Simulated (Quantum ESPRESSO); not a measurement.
# Strain and the band edges of NaYS2

What does a small strain do to the gap and valleys of NaYS2?

Program: Quantum ESPRESSO 7.5. Level of theory: DFT LDA, scalar-relativistic, plane waves, PseudoDojo norm-conserving pseudopotentials. Results are calculated unless marked as measured.

**1. The starting structure**

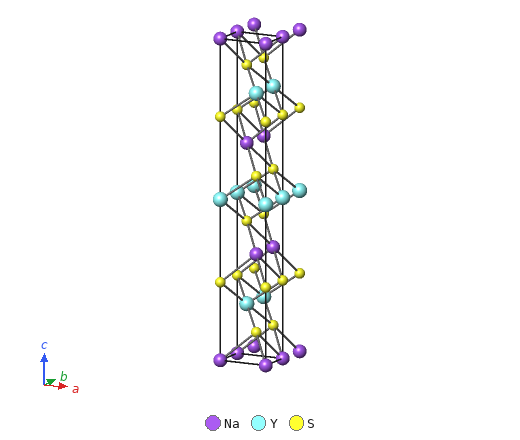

Start, viewed slightly off an axis; sodium purple, yttrium teal, sulfur yellow. 1×2×1 cells are drawn. This picture shows the conventional cell, with its axes. Bonds to atoms that aren't drawn are left out. Some periodic images of atoms are drawn too.

Coordinates:

```cif
data_structure
_symmetry_space_group_name_H-M 'R-3m:H'
_symmetry_Int_Tables_number 166
_cell_length_a 3.9604
_cell_length_b 3.9604
_cell_length_c 19.8670
_cell_angle_alpha 90.000
_cell_angle_beta 90.000
_cell_angle_gamma 120.000
_cell_volume 269.86
loop_
_atom_site_label
_atom_site_type_symbol
_atom_site_symmetry_multiplicity
_atom_site_Wyckoff_symbol
_atom_site_fract_x
_atom_site_fract_y
_atom_site_fract_z
_atom_site_occupancy
Na1 Na 3 a 0.00000 0.00000 0.00000 1
Y1 Y 3 b 0.66667 0.33333 0.83333 1
S1 S 6 c 0.33333 0.66667 0.90927 1
```

**2. Ground state**

The self-consistent density of the unstrained cell, on which its band runs build.

Contents of scf.in:

```
 &control
    calculation='scf',
    prefix='x',
    outdir='./tmp',
    pseudo_dir='./pseudo',
    tprnfor=.true.,
    tstress=.true.,
 /
 &system
    ibrav=0,
    nat=4,
    ntyp=3,
    ecutwfc=88.0,
    occupations='fixed',
    nbnd=18,
 /
 &electrons
    conv_thr=1.0d-12,
    mixing_beta=0.7,
    electron_maxstep=100,
 /
ATOMIC_SPECIES
 Na     22.9898  Na.upf
 Y      88.9058  Y.upf
 S      32.0600  S.upf
CELL_PARAMETERS angstrom
     1.980199998    1.143269002    6.622333000
    -1.980199998    1.143269002    6.622333000
     0.000000000   -2.286538004    6.622333000
ATOMIC_POSITIONS crystal
 Na     0.000000000   0.000000000   0.000000000
 Y      0.500000000   0.500000000   0.500000000
 S      0.242600000   0.242600000   0.242600000
 S      0.757400000   0.757400000   0.757400000
K_POINTS automatic
 9 9 9 0 0 0
```

The run is started by

```console
$ OMP_NUM_THREADS=1 mpirun -n 4 pw.x -nk 4 -in scf.in > scf.out
```

Log:

```text
Program PWSCF v.7.5

     This program is part of the open-source Quantum ESPRESSO suite
     for quantum simulation of materials; please cite
         "P. Giannozzi et al., J. Phys.:Condens. Matter 21 395502 (2009);
         "P. Giannozzi et al., J. Phys.:Condens. Matter 29 465901 (2017);
         "P. Giannozzi et al., J. Chem. Phys. 152 154105 (2020);
     in publications or presentations arising from this work. More details at

     Message from routine setup:
[...]
Total force =     0.009735     Total SCF correction =     0.000000

     Computing stress (Cartesian axis) and pressure

          total   stress  (Ry/bohr**3)                   (kbar)     P=      -31.36
  -0.00021729   0.00000000   0.00000000          -31.97        0.00        0.00
  -0.00000000  -0.00021729   0.00000000           -0.00      -31.97        0.00
  -0.00000000  -0.00000000  -0.00020503           -0.00       -0.00      -30.16

     Writing all to output data dir ./tmp/x.save/ :
     XML data file, charge density, pseudopotentials, collected wavefunctions

   JOB DONE.
[key lines of the parts left out:]
!    total energy              =    -217.73905770 Ry
convergence has been achieved in  13 iterations
```

Run time: 2.7 min. Hardware: 4 MPI ranks of Arm Neoverse V2, shared host; peak memory 0.18 GiB.

Numbers from this step:

```yaml
free_energy: -2962.4908 eV
energy_per_atom: -740.6227 eV
volume_per_atom: 22.49 Å³
pressure: -3.137 GPa
gap_on_the_ground_state_mesh: 2.134 eV
```

At this level the gap is 2.13 eV on the k-mesh of the self-consistent run, which can miss the band edges.

**3. Curvature at the band edges**

The curvature is taken from levels at small steps around each extremum, in 13 directions and at two step lengths.

Contents of bands.in:

```
 &control
  verbosity = 'high'
    calculation='bands',
    prefix='x',
    outdir='./tmp',
    pseudo_dir='./pseudo',
 /
 &system
  nbnd = 26
    ibrav=0,
    nat=4,
    ntyp=3,
    ecutwfc=88.0,
    occupations='fixed',
 /
 &electrons
  diago_full_acc = .true.
  diago_thr_init = 1.0d-9
    conv_thr=1.0d-12,
    mixing_beta=0.7,
    electron_maxstep=100,
 /
ATOMIC_SPECIES
 Na     22.9898  Na.upf
 Y      88.9058  Y.upf
 S      32.0600  S.upf
CELL_PARAMETERS angstrom
     1.980199998    1.143269002    6.622333000
    -1.980199998    1.143269002    6.622333000
     0.000000000   -2.286538004    6.622333000
ATOMIC_POSITIONS crystal
 Na     0.000000000   0.000000000   0.000000000
 Y      0.500000000   0.500000000   0.500000000
 S      0.242600000   0.242600000   0.242600000
 S      0.757400000   0.757400000   0.757400000
K_POINTS crystal
 106
   0.000000000 -0.500000000 -0.500000000 1
   0.012606345 -0.512606345 -0.500000000 1
   0.007278277 -0.492721723 -0.514556553 1
   0.042159081 -0.457840919 -0.457840919 1
   0.014060551 -0.503767513 -0.510293037 1
   0.003767513 -0.514060551 -0.489706963 1
   0.038725004 -0.479103060 -0.470189028 1
  -0.020896940 -0.538725004 -0.529810972 1
      [... 98 more points cut here ...]
```

The run is started by

```console
$ OMP_NUM_THREADS=1 mpirun -n 4 pw.x -nk 4 -in bands.in > bands.out
```

Log:

```text
[banner, memory and clock lines left out]
Program PWSCF v.7.5

     Atomic positions and unit cell read from directory:
     ./tmp/x.save/

     Message from routine setup:
     using ibrav=0 with symmetry is DISCOURAGED, use correct ibrav instead

     G-vector sticks info

     bravais-lattice index     =            0
     lattice parameter (alat)  =      13.2394  a.u.
     unit-cell volume          =     607.0387 (a.u.)^3
     number of atoms/cell      =            4
     number of atomic types    =            3
     number of electrons       =        32.00
[...]
k = 0.9291 0.5107-0.3526 (  8475 PWs)   bands (ev):

[...]
14.1562  14.8407

          k = 0.8845 0.5553-0.3526 (  8477 PWs)   bands (ev):

[...]
14.1479  14.8467

          k = 0.8845 0.5107-0.3080 (  8468 PWs)   bands (ev):

[...]
14.1589  14.8118

     [... levels at further points cut ...]
          k = 0.0193-0.0193-0.0193 (  8463 PWs)   bands (ev):

[...]
-6.0131  -5.0549   2.1288   3.8699   3.8738   5.3396   5.4876   5.4944
     8.8519   8.8570   9.2757   9.3908  10.7660  11.2365  11.2542  14.2784
    14.2960  14.6500

     XML data file, pseudopotentials, collected wavefunctions
```

Wall time 1.7 min (4 MPI ranks); peak memory 0.1 GiB; 6.9 min of CPU time.

Numbers from this step:

| Quantity | Value |
| --- | --- |
| gap | 2.104 eV |
| least direct gap at the extrema | 2.928 eV |

Principal masses from central differences at 0.008 and 0.03 1/Å; none where several bands meet, where no mass tensor could be fitted or where the gap at the point is too small for a parabola; 0.04 and 0.08 1/Å away from Γ, extrapolated to zero step, since the plane-wave count jumps with k. Band extrema:

| band | point | k1 | k2 | k3 | valleys in the zone | degeneracy | E - E_VBM (eV) | direct gap there (eV) | m1 (m_e) | m2 (m_e) | m3 (m_e) | DOS mass of one valley (m_e) | conductivity mass (m_e) | non-parabolicity (1/eV) |
| --- | --- | --- | --- | --- | --- | --- | --- | --- | --- | --- | --- | --- | --- | --- |
| conduction | F | 0 | -0.5 | 0.5 | 3 | 1 | 2.104 | 2.928 | 0.329 | 0.478 | 1.94 | 0.673 | 0.531 | - |
| valence | Γ | 0 | 0 | 0 | 1 | 2 | 0 | 3.355 | - | - | - | - | - | - |

The refined gap is 2.104 eV, 30 meV under the value on the ground-state mesh, which misses an extremum.

**4. Ground state of the strained cell: uniform, +1 %**

Uniform scaling of the cell gives the volume potentials and the stiffness against it.

The cell differs from the one that the last finished run ended in (a 7.006 → 7.076 Å, b 7.006 → 7.076 Å, c 7.006 → 7.076 Å).

Contents of relax.in:

```
 &control
    calculation='relax',
    prefix='x',
    outdir='./tmp',
    pseudo_dir='./pseudo',
    tprnfor=.true.,
    tstress=.true.,
    forc_conv_thr=1.5d-04,
    etot_conv_thr=1.0d-06,
    nstep=40,
 /
 &system
    ibrav=0,
    nat=4,
    ntyp=3,
    ecutwfc=88.0,
    occupations='fixed',
    nbnd=18,
 /
 &electrons
    conv_thr=1.0d-10,
    mixing_beta=0.7,
    electron_maxstep=100,
 /
 &ions
 /
ATOMIC_SPECIES
 Na     22.9898  Na.upf
 Y      88.9058  Y.upf
 S      32.0600  S.upf
CELL_PARAMETERS angstrom
     2.000001998    1.154701692    6.688556330
    -2.000001998    1.154701692    6.688556330
     0.000000000   -2.309403384    6.688556330
ATOMIC_POSITIONS crystal
 Na     0.000000000   0.000000000   0.000000000
 Y      0.500000000   0.500000000   0.500000000
 S      0.242600000   0.242600000   0.242600000
 S      0.757400000   0.757400000   0.757400000
K_POINTS automatic
 6 6 6 0 0 0
```

The run is started by

```console
$ OMP_NUM_THREADS=1 mpirun -n 4 pw.x -nk 4 -in relax.in > relax.out
```

Log:

```text
[banner, memory and clock lines left out]
Program PWSCF v.7.5

     Message from routine setup:
     using ibrav=0 with symmetry is DISCOURAGED, use correct ibrav instead

     G-vector sticks info

     bravais-lattice index     =            0
     lattice parameter (alat)  =      13.3717  a.u.
     unit-cell volume          =     625.4325 (a.u.)^3
     number of atoms/cell      =            4
     number of atomic types    =            3
     number of electrons       =        32.00
[...]
bfgs converged in   6 scf cycles and   5 bfgs steps
     (criteria: energy <  1.0E-06 Ry, force <  1.5E-04 Ry/Bohr)

     End of BFGS Geometry Optimization

     Final energy             =    -217.7351284264 Ry

     File ./tmp/x.bfgs deleted, as requested
Begin final coordinates

ATOMIC_POSITIONS (crystal)
[...]
S                0.2403590911        0.2403590911        0.2403590911
S                0.7596409089        0.7596409089        0.7596409089
End final coordinates

     XML data file, charge density, pseudopotentials, collected wavefunctions
[key lines of the parts left out:]
!    total energy              =    -217.73512843 Ry
convergence has been achieved in   8 iterations
```

It took 4.3 min on 4 MPI ranks; peak memory 0.18 GiB.

The steps of the relaxation:

| step | energy less that of the first step (eV) | largest force (eV/Å) |
| --- | --- | --- |
| 1 | 0.0000 | 0.3465 |
| 2 | -0.0046 | 0.2921 |
| 3 | -0.0087 | 0.2320 |
| 4 | -0.0131 | 0.1414 |
| 5 | -0.0156 | 0.0045 |
| 6 | -0.0156 | 0.0000 |

The atoms that moved most (Å):

| atom | dx | dy | dz | length |
| --- | --- | --- | --- | --- |
| S3 | 0.000 | 0.000 | -0.045 | 0.045 |
| S4 | 0.000 | 0.000 | 0.045 | 0.045 |

The relaxation ends 3.9 meV an atom lower, with a largest force of 4.1e-5 eV/Å.

**5. Strained cell: uniform, +1 %**

The levels at the band extrema in this cell.

Contents of bands.in:

```
 &control
  verbosity = 'high'
    calculation='bands',
    prefix='x',
    outdir='./tmp',
    pseudo_dir='./pseudo',
 /
 &system
  nbnd = 24
    ibrav=0,
    nat=4,
    ntyp=3,
    ecutwfc=88.0,
    occupations='fixed',
 /
 &electrons
  diago_full_acc = .true.
  diago_thr_init = 1.0d-9
    conv_thr=1.0d-10,
    mixing_beta=0.7,
    electron_maxstep=100,
 /
 ATOMIC_SPECIES
 Na     22.9898  Na.upf
 Y      88.9058  Y.upf
 S      32.0600  S.upf
CELL_PARAMETERS angstrom
     2.000001998    1.154701692    6.688556330
    -2.000001998    1.154701692    6.688556330
     0.000000000   -2.309403384    6.688556330
ATOMIC_POSITIONS crystal
 Na     0.000000000   0.000000000   0.000000000
 Y      0.500000000   0.500000000   0.500000000
 S      0.240359091   0.240359091   0.240359091
 S      0.759640909   0.759640909   0.759640909
K_POINTS crystal
 4
   0.000000000  0.500000000  0.500000000 1
   0.500000000  0.000000000  0.500000000 1
   0.500000000  0.500000000  0.000000000 1
   0.000000000  0.000000000  0.000000000 1
```

The run is started by

```console
$ OMP_NUM_THREADS=1 mpirun -n 4 pw.x -nk 4 -in bands.in > bands.out
```

Log:

```text
[banner, memory and clock lines left out]
Program PWSCF v.7.5

     Atomic positions and unit cell read from directory:
     ./tmp/x.save/

     Message from routine setup:
     using ibrav=0 with symmetry is DISCOURAGED, use correct ibrav instead

     G-vector sticks info

     bravais-lattice index     =            0
     lattice parameter (alat)  =      13.3717  a.u.
     unit-cell volume          =     625.4325 (a.u.)^3
     number of atoms/cell      =            4
     number of atomic types    =            3
     number of electrons       =        32.00
[...]
-44.7444 -36.0593 -17.2635 -17.2507 -17.2473 -16.2702 -16.1412 -16.0878
    -5.6013  -5.2943   1.8455   2.9160   3.7443   3.9734   4.3691   4.3705
     7.4150  10.0674  10.2116  10.3111  10.8171  11.7259  12.4936  13.3961

          k = 0.8845-0.5107 0.3526 (  8732 PWs)   bands (ev):

[...]
k = 0.0000 1.0213 0.3526 (  8732 PWs)   bands (ev):

[...]
k = 0.0000 0.0000 0.0000 (  8719 PWs)   bands (ev):

[...]
-6.2547  -5.3096   1.9307   3.5319   3.5319   5.0317   5.1873   5.1873
     8.5471   8.5471   8.8825   9.0660  10.4618  11.0197  11.0197  13.9292

     XML data file, pseudopotentials, collected wavefunctions
```

Run time: 4.8 s. Hardware: 4 MPI ranks; peak memory 0.18 GiB.

From the highest filled level of the list; bands 1 to 16 are filled. Levels at the listed points:

| k1 | k2 | k3 | band 14 (eV) | band 15 (eV) | band 16 (eV) | band 17 (eV) | band 18 (eV) | band 19 (eV) |
| --- | --- | --- | --- | --- | --- | --- | --- | --- |
| 0 | 0.5 | 0.5 | -1.214 | -0.8181 | -0.8168 | 2.228 | 4.88 | 5.024 |
| 0.5 | 0 | 0.5 | -1.214 | -0.8181 | -0.8168 | 2.228 | 4.88 | 5.024 |
| 0.5 | 0.5 | 0 | -1.214 | -0.8181 | -0.8168 | 2.228 | 4.88 | 5.024 |
| 0 | 0 | 0 | -0.1556 | 0 | 0 | 3.36 | 3.36 | 3.695 |

**6. Ground state of the strained cell: uniform, -1 %**

The opposite sign, so that central differences cancel the even orders.

The cell differs from the one that the last finished run ended in (a 7.076 → 6.936 Å, b 7.076 → 6.936 Å, c 7.076 → 6.936 Å).

relax.in: that of step 4 with these lines changed.

```diff
@@ -31,5 +31,5 @@
 CELL_PARAMETERS angstrom
-     2.000001998    1.154701692    6.688556330
-    -2.000001998    1.154701692    6.688556330
-     0.000000000   -2.309403384    6.688556330
+     1.960397998    1.131836312    6.556109670
+    -1.960397998    1.131836312    6.556109670
+     0.000000000   -2.263672624    6.556109670
 ATOMIC_POSITIONS crystal
```

The run is started by

```console
$ OMP_NUM_THREADS=1 mpirun -n 4 pw.x -nk 4 -in relax.in > relax.out
```

Log:

```text
[banner, memory and clock lines left out]
Program PWSCF v.7.5

     Message from routine setup:
     using ibrav=0 with symmetry is DISCOURAGED, use correct ibrav instead

     G-vector sticks info

     bravais-lattice index     =            0
     lattice parameter (alat)  =      13.1070  a.u.
     unit-cell volume          =     589.0090 (a.u.)^3
     number of atoms/cell      =            4
     number of atomic types    =            3
     number of electrons       =        32.00
[...]
bfgs converged in   4 scf cycles and   3 bfgs steps
     (criteria: energy <  1.0E-06 Ry, force <  1.5E-04 Ry/Bohr)

     End of BFGS Geometry Optimization

     Final energy             =    -217.7416364243 Ry

     File ./tmp/x.bfgs deleted, as requested
Begin final coordinates

ATOMIC_POSITIONS (crystal)
[...]
S                0.2426265447        0.2426265447        0.2426265447
S                0.7573734553        0.7573734553        0.7573734553
End final coordinates

     XML data file, charge density, pseudopotentials, collected wavefunctions
[key lines of the parts left out:]
!    total energy              =    -217.74163642 Ry
convergence has been achieved in   8 iterations
```

The job ended after 2.2 min (4 MPI ranks; peak memory 0.18 GiB).

No atom moved by 0.005 Å in the relaxation.

**7. Strained cell: uniform, -1 %**

bands.in: that of step 5 with these lines changed.

```diff
@@ -27,5 +27,5 @@
 CELL_PARAMETERS angstrom
-     2.000001998    1.154701692    6.688556330
-    -2.000001998    1.154701692    6.688556330
-     0.000000000   -2.309403384    6.688556330
+     1.960397998    1.131836312    6.556109670
+    -1.960397998    1.131836312    6.556109670
+     0.000000000   -2.263672624    6.556109670
 ATOMIC_POSITIONS crystal
@@ -33,4 +33,4 @@
  Y      0.500000000   0.500000000   0.500000000
- S      0.240359091   0.240359091   0.240359091
- S      0.759640909   0.759640909   0.759640909
+ S      0.242626545   0.242626545   0.242626545
+ S      0.757373455   0.757373455   0.757373455
 K_POINTS crystal
```

The run is started by

```console
$ OMP_NUM_THREADS=1 mpirun -n 4 pw.x -nk 4 -in bands.in > bands.out
```

Log:

```text
[banner, memory and clock lines left out]
Program PWSCF v.7.5

     Atomic positions and unit cell read from directory:
     ./tmp/x.save/

     Message from routine setup:
     using ibrav=0 with symmetry is DISCOURAGED, use correct ibrav instead

     G-vector sticks info

     bravais-lattice index     =            0
     lattice parameter (alat)  =      13.1070  a.u.
     unit-cell volume          =     589.0090 (a.u.)^3
     number of atoms/cell      =            4
     number of atomic types    =            3
     number of electrons       =        32.00
[...]
-43.9548 -35.3109 -16.4860 -16.4704 -16.4684 -15.5894 -15.4144 -15.3643
    -5.0895  -4.7273   2.2782   3.4080   4.2914   4.4727   4.9191   4.9789
     7.8820  10.9339  11.0025  11.1331  11.5910  12.4912  13.4677  14.2441

          k = 0.8845-0.5107 0.3526 (  8230 PWs)   bands (ev):

[...]
k = 0.0000 1.0213 0.3526 (  8230 PWs)   bands (ev):

[...]
k = 0.0000 0.0000 0.0000 (  8233 PWs)   bands (ev):

[...]
-5.7995  -4.7656   2.3269   4.1219   4.1219   5.6499   5.8212   5.8212
     9.1881   9.1881   9.6285   9.8731  11.1575  11.6555  11.6555  14.6899

     XML data file, pseudopotentials, collected wavefunctions
```

The job ended after 4.3 s (4 MPI ranks; peak memory 0.18 GiB; 17 s of CPU time).

From the highest filled level of the list; bands 1 to 16 are filled. Levels at the listed points:

| k1 | k2 | k3 | band 14 (eV) | band 15 (eV) | band 16 (eV) | band 17 (eV) | band 18 (eV) | band 19 (eV) |
| --- | --- | --- | --- | --- | --- | --- | --- | --- |
| 0 | 0.5 | 0.5 | -1.349 | -0.9022 | -0.8423 | 2.061 | 5.113 | 5.181 |
| 0.5 | 0 | 0.5 | -1.349 | -0.9022 | -0.8423 | 2.061 | 5.113 | 5.181 |
| 0.5 | 0.5 | 0 | -1.349 | -0.9022 | -0.8423 | 2.061 | 5.113 | 5.181 |
| 0 | 0 | 0 | -0.1714 | 0 | 0 | 3.367 | 3.367 | 3.807 |

**8. Ground state of the strained cell: along z, +1 %**

A stretch along z gives the potentials and stresses for that axis.

The cell differs from the one that the last finished run ended in (a 6.936 → 7.069 Å, b 6.936 → 7.069 Å, c 6.936 → 7.069 Å, α 32.8 → 32.5°, β 32.8 → 32.5°, γ 32.8 → 32.5°).

relax.in: that of step 6 with these lines changed.

```diff
@@ -31,5 +31,5 @@
 CELL_PARAMETERS angstrom
-     1.960397998    1.131836312    6.556109670
-    -1.960397998    1.131836312    6.556109670
-     0.000000000   -2.263672624    6.556109670
+     1.980199998    1.143269002    6.688556330
+    -1.980199998    1.143269002    6.688556330
+     0.000000000   -2.286538004    6.688556330
 ATOMIC_POSITIONS crystal
```

The run is started by

```console
$ OMP_NUM_THREADS=1 mpirun -n 4 pw.x -nk 4 -in relax.in > relax.out
```

Log:

```text
[banner, memory and clock lines left out]
Program PWSCF v.7.5

     Message from routine setup:
     using ibrav=0 with symmetry is DISCOURAGED, use correct ibrav instead

     G-vector sticks info

     bravais-lattice index     =            0
     lattice parameter (alat)  =      13.3577  a.u.
     unit-cell volume          =     613.1090 (a.u.)^3
     number of atoms/cell      =            4
     number of atomic types    =            3
     number of electrons       =        32.00
[...]
bfgs converged in   6 scf cycles and   5 bfgs steps
     (criteria: energy <  1.0E-06 Ry, force <  1.5E-04 Ry/Bohr)

     End of BFGS Geometry Optimization

     Final energy             =    -217.7380836440 Ry

     File ./tmp/x.bfgs deleted, as requested
Begin final coordinates

ATOMIC_POSITIONS (crystal)
[...]
S                0.2410287906        0.2410287906        0.2410287906
S                0.7589712094        0.7589712094        0.7589712094
End final coordinates

     XML data file, charge density, pseudopotentials, collected wavefunctions
[key lines of the parts left out:]
!    total energy              =    -217.73808364 Ry
convergence has been achieved in   7 iterations
```

It took 4.1 min on 4 MPI ranks; peak memory 0.18 GiB.

Relaxation path:

| step | energy less that of the first step (eV) | largest force (eV/Å) |
| --- | --- | --- |
| 1 | 0.0000 | 0.2548 |
| 2 | -0.0025 | 0.2127 |
| 3 | -0.0046 | 0.1662 |
| 4 | -0.0069 | 0.0964 |
| 5 | -0.0081 | 0.0006 |
| 6 | -0.0081 | 0.0000 |

The atoms that moved most (Å):

| atom | dx | dy | dz | length |
| --- | --- | --- | --- | --- |
| S3 | 0.000 | 0.000 | -0.032 | 0.032 |
| S4 | 0.000 | 0.000 | 0.032 | 0.032 |

Final coordinates:

```xyz
4
Lattice="1.9802 1.1433 6.6886 -1.9802 1.1433 6.6886 0.0000 -2.2865 6.6886" Properties=species:S:1:pos:R:3 pbc="T T T"
Na    0.0000    0.0000    0.0000
Y     0.0000    0.0000   10.0328
S     0.0000    0.0000    4.8364
S     0.0000    0.0000   15.2293
```

From the first step to the last the energy fell by 0.008 eV, and the largest move was 0.032 Å (S3 and 1 other atom alike).

(Continued in part 2 of 2.)

[Launcher and loader lines and one remark on files are left out of these logs.]

[Logs are printed without paths, hosts, clocks, repeated set-up lines and the standing remarks that a program may print on its own settings, such as how far it seeks lower states.]

[Hosts, paths, dates, database ids (printed as entryN), source tags and the programs' standing remarks are cut or masked in the printed files.]
